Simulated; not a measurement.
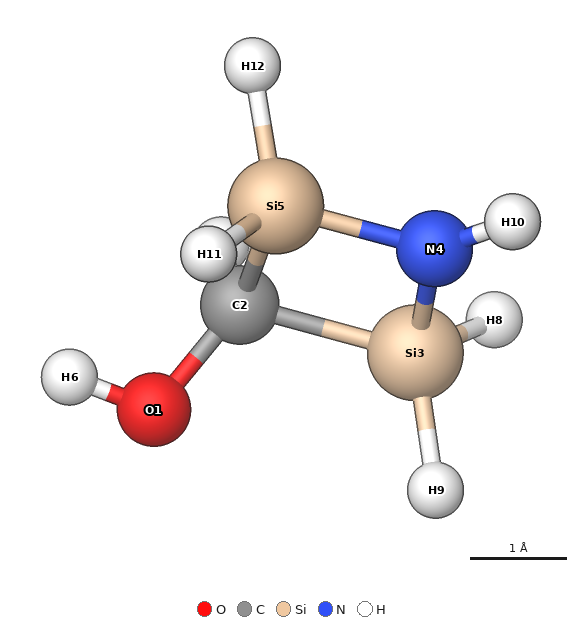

*The input geometry (ball-and-stick view, seen at a tilt; atoms are numbered from 1 in the order of the input).*

Bond lengths as drawn: C–H 1.10 Å, C–O 1.42 Å, C–Si 1.91 Å, H–N 1.00 Å, H–O 0.96 Å, H–Si 1.49 Å and N–Si 1.73 Å.

## Single-point calculation, with input and output: CH7NOSi2

System: CH7NOSi2, SMILES OC1[SiH2]N[SiH2]1.
Method: RKS wB97M-V/cc-pVTZ.

Some settings of this run were made unusual or wrong on purpose. The geometry comes from this level: PBE0-D4/def2-TZVP.

## Input
```yaml
crystal:
  periodic: [false, false, false]
  atoms:
    - {symbol: O, position_ang: [-0.986621, 1.871728, -0.108615]}
    - {symbol: C, position_ang: [-0.867331, 0.464107, 0.036011]}
    - {symbol: Si, position_ang: [0.397700, -0.074739, 1.356165]}
    - {symbol: N, position_ang: [1.188637, -1.030409, 0.145668]}
    - {symbol: Si, position_ang: [0.213762, -0.526109, -1.190809]}
    - {symbol: H, position_ang: [-1.489833, 2.056930, -0.905054]}
    - {symbol: H, position_ang: [-1.840220, -0.015422, 0.211987]}
    - {symbol: H, position_ang: [-0.134852, -0.870261, 2.498834]}
    - {symbol: H, position_ang: [1.193153, 1.053280, 1.910946]}
    - {symbol: H, position_ang: [1.958968, -1.672197, 0.204166]}
    - {symbol: H, position_ang: [0.884877, 0.338324, -2.203694]}
    - {symbol: H, position_ang: [-0.441339, -1.650230, -1.921603]}
basis:
  gaussian: {orbitals: cc-pVTZ, final_grid: {core_spheres: 1, valence_spheres: 1, degree: 5}}
hamiltonian: {xc: {name: wB97M-V}}
```

Hardware: 4 threads of Arm Neoverse V2, 23 GiB of memory available, shared host.

Launched with:
```bash
dft run in.yaml --threads 4 --pin off --events-out ev --progress --plain --max-ram 10444MiB
```

## The program's output
```
Functional definition: wB97M-V
  name "wB97M-V"
  cite "Mardirossian & Head-Gordon, J. Chem. Phys. 144, 214110 (2016) doi:10.1063/1.4952647"
  cite "Becke, J. Chem. Phys. 107, 8554 (1997) doi:10.1063/1.475007"
  cite "Vydrov & Van Voorhis, J. Chem. Phys. 133, 244103 (2010) doi:10.1063/1.3521275"
  # Of w^i u^j: cxij and so on, Table III.
  parameter omega = 0.3/bohr
  parameter cx = 0.15
  parameter cx01 = 1.007
  parameter cx10 = 0.259
  parameter css00 = 0.443
  parameter css04 = -1.437
  parameter css10 = -4.535
  parameter css20 = -3.390
  parameter css43 = 4.278
  parameter cos00 = 1.000
  parameter cos10 = 1.358
  parameter cos20 = 2.924
  parameter cos21 = -8.812
  parameter cos60 = -1.390
  parameter cos61 = 9.142
  parameter b = 6.0
  parameter c = 0.01
  gx(w, u) = 1 - cx + cx01*u + cx10*w
  gss(w, u) = css00 + css04*u^4 + css10*w + css20*w^2 + css43*w^4*u^3
  gos(w, u) = cos00 + cos10*w + (cos20 + cos21*u)*w^2 + (cos60 + cos61*u)*w^6
  exchange = spin_sum(e_x_unif_sr(omega)*gx(b97_w, b97_u_x)) + cx*exact_x_sr(omega) + exact_x_lr(omega)
  correlation = spin_sum(e_c_pw_mod_same_spin*gss(b97_w, b97_u_same))
      + integral(e_c_pw_mod_opposite_spin*gos(b97_w_opposite, b97_u_opposite)) + vv10(b, c)
1494 factors; their error is unknown
344 factors; integrals over basis functions are off by at most 9.6e-6 eV
mean field evaluation 1: about -20436.2533 eV, gradient 6.2e1 eV
mean field evaluation 2: about -20435.8768 eV, gradient 6.4e1 eV
mean field evaluation 4: about -20443.2310 eV, gradient 2.3e0 eV
mean field evaluation 8: about -20410.8689 eV, gradient 1.1e1 eV
mean field evaluation 16: about -20411.0655 eV, gradient 2.7e-3 eV
mean field -20411.06553902 eV, -750.0928234420 hartree, gradient 5.5e-5 eV, S^2 0.000000; 0 other end points of the search recorded, 0 dependent functions left out
reference -20411.06600127 eV, -750.0928404293 hartree; 28, 28 occupied and 228, 228 virtual orbitals, 1494 factors
Total energy: -20411.06600127 eV, -750.0928404293 hartree
```

## Outcome

| quantity | value |
| --- | --- |
| outcome | converged |
| total energy | −20411.0660 eV |
| SCF solution under orbital rotations | stable |
| wall time | 12 s (CPU time 44 s) |
| peak memory | 0.97 GiB |

## Diagnosis

This input holds a deliberate fault: grid. The program still converged, but the numbers can't be taken as results for the intended system.
